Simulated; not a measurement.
# SrO (Fm-3m): H_O, q = −1, part 2 of 2

One charge state (−1) of a hydrogen on a lattice site in SrO (Fm-3m), run in a cell of 54 host atoms with 1 O taken out and 1 H put in.

Plane-wave PAW DFT, r2SCAN and PBEsol; relaxation and single points of a defect supercell at fixed charge in a uniform background.

So far: The structure; Relaxing the atoms, r2SCAN.

### 3. Single point

Level of this step: plane-wave PAW DFT, r2SCAN; single point of a charged defect supercell on the structure relaxed with r2SCAN; PAW set soft_1.

Defect states can disperse in a cell of this size, so the energy is taken again at a 2×2×2 shifted mesh, on the relaxed structure. This run also reports how far each state near the gap is spread.

The sampling is now a 2×2×2 shifted mesh.

Contents of qm1.point/input.yaml:

```yaml
crystal:
  checkpoint: "../qm1.relax.run"
  host: checkpoint
total_charge: -1
basis:
  ecutwfc: 500
  xc_grid: 2
hamiltonian:
  xc: r2scan
  pseudopotentials: { kind: paw, paw: { folder: soft_1 } }
kpoints:
  mp_grid: { grid: [2, 2, 2], shift: [0.5, 0.5, 0.5] }
scf:
  occupations: { method: fermi_dirac, width: 0.01 }
  max_iter: 60
output:
  forces: true
  eigenvalues: true
  charged_corrections:
    epsilon: 3.86
    static_epsilon: 21.43
    defect_position: [0.666667, 0.666667, 0.333333]
  eigenstates: { localisation: true }
  populations: true
  band_densities: [{ bands: [v1, v1] }, { bands: [c1, c1] }]
  write_density: true
  write_potential: true
  volumetric_format: npy
  elf: true
checkpoint:
  read: "../qm1.relax.run"
  write: "../qm1.point.run"
  compress: false
  write_wavefunctions: false
  write_every: 100000
```

On the command line:

```console
$ dft run input.yaml --threads 4 --pin off --max-ram 15073MiB --backend cpu --events-out ev --progress --plain --runs-dir out
```

Numbers of over 12 decimals in the logs are rounded to 6 here.

What it wrote:

```text
[...]
crystal.checkpoint: the structure is that of <dir>, a `relax` run, at its step 6: its result, under r2scan at a charge of -1 e; 54 atoms read, 0 with a starting moment; crystal.structure_sha256 for this input is
[...]
Crystal: 54 atoms, lattice volume = 927.516 Å³
Basis set: ecut = 500 eV, 23505 PW (Γ), exchange–correlation on 160×160×160 points (8 copies of the dense FFT grid, shifted against one another)
Bands: 268, of which v1, the nominal top of the filled ones, is band 214 counted from 1 (213 counted from 0)
Symmetry: 1 space group operations
[...]
k-points: 4 of 8 (time reversal used)
[...]
Stability of the state it starts from, as read at its close in the unpolarized treatment: not read negative (Ritz values of 1 − χ₀K, real part plus size of imaginary part, from 1.0 to 1.9, by its mixing steps under no symmetry)
[...]
SCF iter   8: F=-110863.252033 eV  HF=-110863.252033 eV  |F-HF|=2.79e-9  |Δ(HF+E_count)|=   1.36e-8  Δρ=9.06e-7  dr2=5.21e-9  dr2_τ=8.73e-10  ethr=2.34e-11  ⟨swp⟩=23.5  Hψ=10607  notcnv=0
SCF 1 converged in 8 iterations: F = -110863.252033 eV  dr2 = 5.21e-9
[...]
SCF converged after 8 iterations
Free energy (F): -110863.252033 eV
[...]
Internal energy: -110863.248029 eV  (E = F + TS)
E sigma→0 (E₀):  -110863.250031 eV
Entropy (-TS):   -0.004004 eV (-0.074 meV/atom)
Fermi energy:    11.674908 eV
[...]
--- Forces (eV/Å), atoms counted from 1 ---
  atom   1  Sr    -0.01751415     0.12101535    -0.10195762
  atom   2  O      0.02342426    -0.04123439     0.08523021
  [... 11 atoms left out ...]
  atom  14  O     -0.02580545     0.01391396     0.02070189
  [... 12 atoms left out ...]
  atom  27  Sr    -0.00263280     0.10202596    -0.06394336
  [... 3 atoms left out ...]
  atom  31  Sr     0.02963632    -0.05800581     0.06930024
  [... 1 atom left out ...]
  atom  33  Sr     0.04819220    -0.07569142    -0.00188429
  [... 4 atoms left out ...]
  atom  38  O     -0.05689891    -0.01774993     0.05287960
  [... 4 atoms left out ...]
  atom  43  Sr     0.07295403    -0.02922722    -0.02238129
  [... 1 atom left out ...]
  atom  45  Sr    -0.05605820     0.04622849    -0.04028724
  [... 3 atoms left out ...]
  atom  49  Sr    -0.00433723     0.00950832    -0.05505955
  atom  50  O      0.01207124    -0.03503158     0.01309192
  [... 1 atom left out ...]
  atom  52  H      0.00525299    -0.00100781    -0.00804013
  [... 2 atoms left out ...]
  max |Σ_I F_I| component: 3.27e-3 eV/Å
--- Charged-cell corrections in eV (Makov–Payne, q = -1.000 e, ε = 3.860 of the electrons, 21.430 with the ions) ---
[...]
E_corr1          = +0.552417  (monopole, q²α_M/2εL)
  F Makov-Payne    = n/a  (the rows are of the electrons' constant alone; dft place-levels tells what screens the charge)
[...]
--- Band table (eV) ---
[...]
[... further k-points left out ...]
--- Löwdin populations: 54 sites ---
  site symbol       q [e]
     0     Sr      8.3317
     1      O      7.3750
  [... 11 atoms left out ...]
    13      O      7.3738
  [... 12 atoms left out ...]
    26     Sr      8.3434
  [... 3 atoms left out ...]
    30     Sr      8.3421
  [... 1 atom left out ...]
    32     Sr      8.3437
  [... 4 atoms left out ...]
    37      O      7.3744
  [... 4 atoms left out ...]
    42     Sr      8.3410
  [... 1 atom left out ...]
    44     Sr      8.3418
  [... 3 atoms left out ...]
    48     Sr      8.3409
    49      O      7.3731
  [... 1 atom left out ...]
    51      H      1.6619
  [... 2 atoms left out ...]
  spilling = 0.022432 (of n_electrons = 428.000000)
--- Band densities, each state counted as filled ---
  window                                       electrons  max residual (eV)  cut levels
  bands: [v1, v1]                               2.000000             3.6e-9           0
  bands: [c1, c1]                               2.000000             3.7e-4           0
```

Elapsed: 2.2 min, on 4 threads of Arm Neoverse V2, shared host; peak memory 5.6 GiB.

In the SCF lines HF is the Harris–Foulkes energy and dr2 the Hartree energy of the density residual, in eV; the loop may stop once dr2 is under the threshold and the program's other checks hold. Hψ counts applications of the Hamiltonian.

Under r2SCAN at a 2×2×2 shifted mesh the largest force component on this structure is 0.15 eV/Å, so it isn't at rest in these settings.

States next to the filling edge at the first k-point, on the run's own zero (eigenstates.tsv). The participation number counts the atoms that a state is spread over, of 54; bands count from 0.

```csv
spin,band,energy (eV),occupation,participation,largest share on,share
both,208,7.279,2.00,18.3,O4,0.11
both,209,7.285,2.00,18.0,O32,0.11
both,210,7.299,2.00,17.4,O18,0.11
both,211,7.366,2.00,19.6,O4,0.09
both,212,7.368,2.00,17.9,O44,0.10
both,213,11.655,1.77,47.9,Sr33,0.03
both,214,11.702,0.12,49.0,Sr5,0.03
both,215,11.703,0.11,49.2,Sr35,0.03
both,216,12.147,0.00,46.3,H52,0.04
both,217,12.167,0.00,46.3,H52,0.04
both,218,12.174,0.00,48.8,Sr33,0.03
```

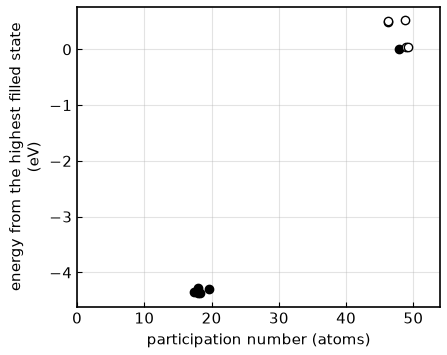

States next to the filling edge at the first k-point: energy against spread. Filled marks are occupied, open marks empty.

Valence electrons by atom (Löwdin), nearest atoms first, with the excess over far atoms of the same element, which can also hold differences between inequivalent host sites (the log counts sites from 0):

```csv
atom,distance from the centre (Å),electrons,excess
H52,0.01,1.662,-
Sr31,2.66,8.342,0.011
Sr33,2.67,8.344,0.013
Sr27,2.67,8.343,0.013
Sr45,2.68,8.342,0.011
Sr49,2.69,8.341,0.010
Sr43,2.69,8.341,0.010
O38,3.61,7.374,0.000
```

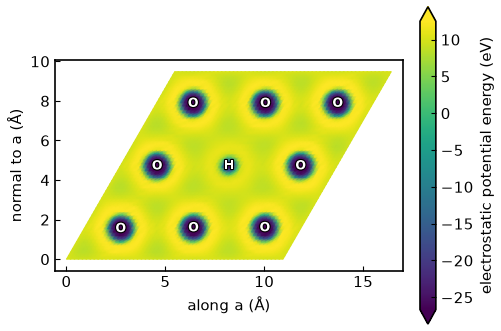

Electrostatic potential energy in the ac plane at fractional y = 0.667, through the centre, with atoms of O and H within 0.45 Å of it. With pseudopotentials it is smooth inside the atoms' cores, unlike the true potential.

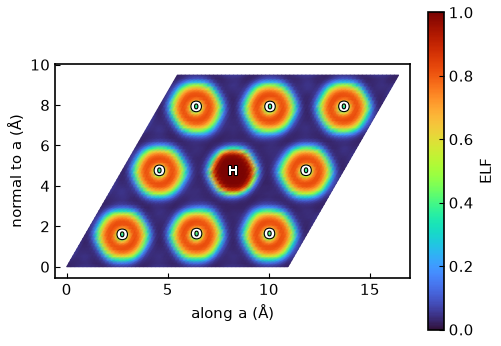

ELF in the ac plane at fractional y = 0.667, through the centre, with atoms of O and H within 0.45 Å of it. It is the smooth field of the valence electrons, not physical close to the nuclei.

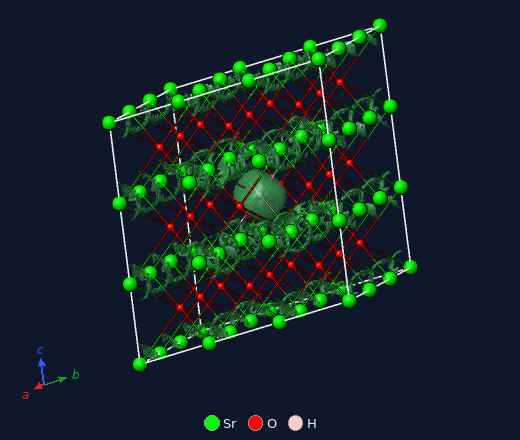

Surface of ELF = 0.85. Bonds to atoms that aren't drawn are left out.

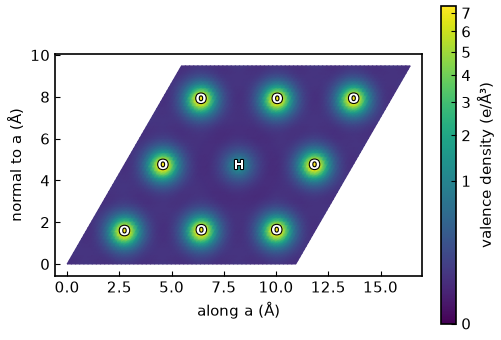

Valence density in the ac plane at fractional y = 0.667, through the centre, with atoms of O and H within 0.45 Å of it. It is the smooth field of the valence electrons, not physical close to the nuclei. The colour scale is stretched toward low values.

### 4. Single point, PBEsol

PBEsol on the same structure is run to see how far the result rests on the functional, though not on the errors that semilocal functionals share; the sampling changes too, to one point at (¼, ¼, ¼), so differences hold both changes.

The sampling is now one point at (¼, ¼, ¼).

Contents of qm1.pbesol/input.yaml:

```yaml
crystal:
  checkpoint: "../qm1.relax.run"
  host: checkpoint
total_charge: -1
basis:
  ecutwfc: 420
  xc_grid: 2
hamiltonian:
  xc: pbesol
  pseudopotentials: { kind: paw, paw: { folder: soft_1 }, xc_functional: pbe }
kpoints:
  mp_grid: { grid: [1, 1, 1], shift: [0.25, 0.25, 0.25] }
scf:
  occupations: { method: fermi_dirac, width: 0.01 }
  max_iter: 60
output:
  forces: true
  eigenvalues: true
  charged_corrections:
    epsilon: 3.86
    static_epsilon: 21.43
    defect_position: [0.666667, 0.666667, 0.333333]
checkpoint:
  write: "../qm1.pbesol.run"
  compress: false
  write_wavefunctions: false
  write_every: 100000
```

What it wrote:

```text
[...]
Crystal: 54 atoms, lattice volume = 927.516 Å³
Basis set: ecut = 420 eV, 18149 PW (Γ), exchange–correlation on 150×150×150 points (8 copies of the dense FFT grid, shifted against one another)
Bands: 268, of which v1, the nominal top of the filled ones, is band 214 counted from 1 (213 counted from 0)
Symmetry: 1 space group operations
[...]
k-points: 1
[...]
SCF iter   1: F=—  HF=-108974.396862 eV  |F-HF|=—  |Δ(HF+E_count)|=         —  Δρ=1.08e-1  dr2=9.74e1  ethr=3.10e-3  ⟨swp⟩=11.0  Hψ=1555  notcnv=0  defer=16
[...]
SCF iter   5: F=—  HF=-108955.808966 eV  |F-HF|=—  |Δ(HF+E_count)|=   1.77e-2  Δρ=9.32e-4  dr2=6.79e-3  ethr=1.09e-5  ⟨swp⟩=4.0  Hψ=321  notcnv=0  defer=25
[...]
atom   1  Sr    -0.01113110     0.02667573    -0.01444958
  atom   2  O      0.00162272    -0.02055911    -0.00718326
  [... 11 atoms left out ...]
  atom  14  O     -0.00337267     0.00248446     0.00632097
  [... 12 atoms left out ...]
  atom  27  Sr    -0.00958921     0.02496999    -0.07335701
  [... 3 atoms left out ...]
  atom  31  Sr    -0.00219697    -0.07414717     0.01681529
  [... 1 atom left out ...]
  atom  33  Sr     0.06731845    -0.01268038     0.00675978
  [... 4 atoms left out ...]
  atom  38  O     -0.00837197    -0.00767017     0.01557874
  [... 4 atoms left out ...]
  atom  43  Sr    -0.04139880    -0.01207010    -0.00907641
  [... 1 atom left out ...]
  atom  45  Sr    -0.01595735     0.07259276    -0.00361003
  [... 3 atoms left out ...]
  atom  49  Sr    -0.00574448     0.00802584     0.04234879
  atom  50  O      0.00755816    -0.01363862     0.00008331
  [... 1 atom left out ...]
  atom  52  H      0.00553826    -0.00116433    -0.00794726
  [... 2 atoms left out ...]
  max |Σ_I F_I| component: 2.88e-6 eV/Å
[...]
E_corr1          = +0.552417  (monopole, q²α_M/2εL)
[...]
--- Band table (eV) ---
[...]
[key lines of the parts left out:]
SCF converged after 10 iterations
Free energy (F): -108955.808037 eV
Fermi energy:    11.226374 eV
```

Run time: 17 s. Hardware: 4 threads; peak memory 1.5 GiB.

Under PBEsol at one point at (¼, ¼, ¼) the largest force component on this structure is 0.07 eV/Å. Filled and empty levels lie 0.04 eV apart, against 0.03 eV under r2SCAN at the same k-points.

From the caveats of place-levels on the r2SCAN run of this state at a 2×2×2 shifted mesh, each cut to its opening words:

- charge −1: it parts from the run at its places by a charge that spreads by about 4.3 Å along one vector (1.5 Å or more is wide), by its potential at epsilon 3.86, taken [...]
- charge −1: a band-filling correction moves a carrier to the host's band edge, which changes its energy by -0.390 eV
- charge −1: its alignment with the host at atomic sites is doubtful: the cell is too small to show whether the defect's potential has decayed: take a larger one
- charge −1: the host's ions (past the first shell or, of a walk that freed a part, those that it held) aren't shown at rest: they stand up to 0.042 Å off their sites, 0.48 [...]

### 5. Results

| Property | Result |
| --- | --- |
| charge | −1 |
| total moment | none, the run has no spin polarisation |
| energy gained in the first finished relaxation of this state as set up | 0.74 eV, from the randomly displaced start |
| largest displacement from the ideal sites (r2SCAN) | 0.11 Å |
| neighbours of H52 (r2SCAN) | Sr 2.67, Sr 2.67, Sr 2.67, Sr 2.67, Sr 2.69, Sr 2.69 Å |
| move of H52 off its site | 0.01 Å |
| states at the filling edge | filled in part |

At charge −1 the cell relaxes by 0.74 eV from its start (a figure that depends in part on that start) in its first finished relaxation; after the last one (r2SCAN) atoms stand up to 0.11 Å from the ideal sites. place-levels (r2SCAN) holds charge −1 at 0 μB (lowest) and 2 μB (0.27 eV over the lowest), and puts (0/−1) at 3.86 eV (with band filling) above the valence top, with a gap of 3.80 eV. The energy fell by 0.745 eV from the randomly displaced start; against the sites as typed, Sr43 ends farthest off, by 0.11 Å, once the mean shift is taken out. Under r2SCAN at a 2×2×2 shifted mesh the largest force component on this structure is 0.15 eV/Å, so it isn't at rest in these settings. Against a neutral run at the same places, place-levels reads the difference in charge as wide (4.32 Å where it is widest against the cell, wide from 1.55 Å); the carrier so read can be that of either run. Under r2SCAN at a 2×2×2 shifted mesh, some levels at the filling edge are filled in part, under a smearing of 0.01 eV. Under r2SCAN at a 2×2×2 shifted mesh, the place-levels run that reads this state adds a band-filling term of -0.39 eV, which it does where it finds carriers beyond a band edge of the host. What this leaves open: r2SCAN makes the gap too small and tends to spread out bound carriers; force components of up to 0.15 eV/Å remain in a run at the final settings.

[Logs are printed without paths, hosts, clocks, repeated set-up lines and the standing remarks that a program may print on its own settings, such as how far it seeks lower states.]

[Hosts, paths, dates, database ids (printed as entryN), source tags and the programs' standing remarks are cut or masked in the printed files.]

[A defect's name tells the site on which it was built; relaxed atoms can leave that site.]

[For some hosts the program warned that the k-mesh of the response run may be too coarse for force constants and the static dielectric constant; such warnings are not shown here.]
